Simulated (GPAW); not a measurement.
# The Ti K absorption edge of TiAu

TiAu (space group Pm3̄m, No. 221), a = 3.254 Å. The nearest neighbours of the Ti atom in question are eight Au at 2.82 Å and six Ti at 3.25 Å. GPAW gave the spectrum, with LDA and dipole transitions into the empty bands. One of the 8 atoms of the repeated cell carries a core hole, and the excited electron sits in the lowest empty state. The lines are broadened by a Gaussian of 0.94 eV full width that widens to 3.5 eV at 25 eV.

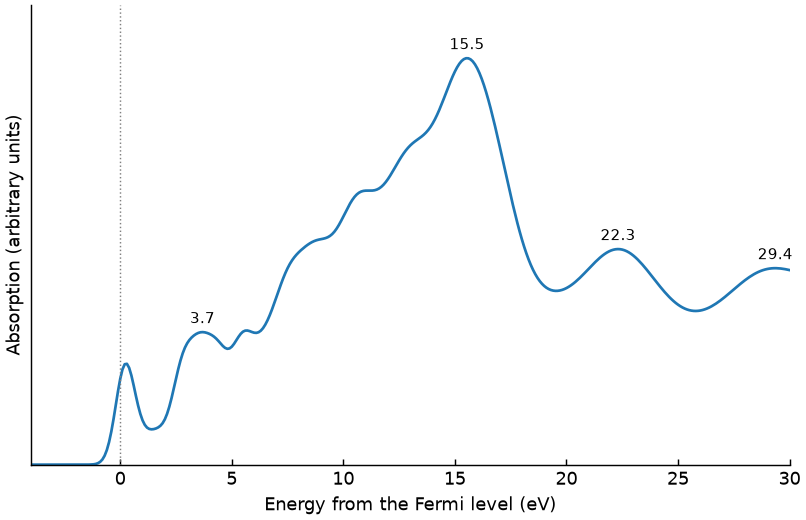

The curve maps the empty p states around the Ti atom, as the electron comes from a 1s level. The curve peaks 15.5 eV above the Fermi level; further maxima stand at 0.3 eV, 3.7 eV, 22.3 eV and 29.4 eV. The weak maxima at 0.3 and 3.7 eV lie ahead of the main rise: p character mixed into the empty Ti 3d bands. It climbs through half its greatest height at 7.7 eV. Quadrupole transitions into the 3d states, which add to the pre-edge, are left out. Only 5.6 Å part a hole from its images, so a larger cell could change the shape somewhat.

Values given without a source come from calculations.

Run times and hardware (GPAW, LDA, TiAu, cutoff 430 eV), all on 4 MPI ranks of Intel Xeon Platinum 8488C (Sapphire Rapids), shared host:

| run | atoms | k-mesh | spectrum's k-mesh | empty bands | core hole | wall time |
| --- | --- | --- | --- | --- | --- | --- |
| SCF | 2 | 8×8×8 | – | – | – | 5.4 s |
| core-level spectrum | 8 | 5×5×5 | 6×6×6 | 105 | XCH | 77 s |
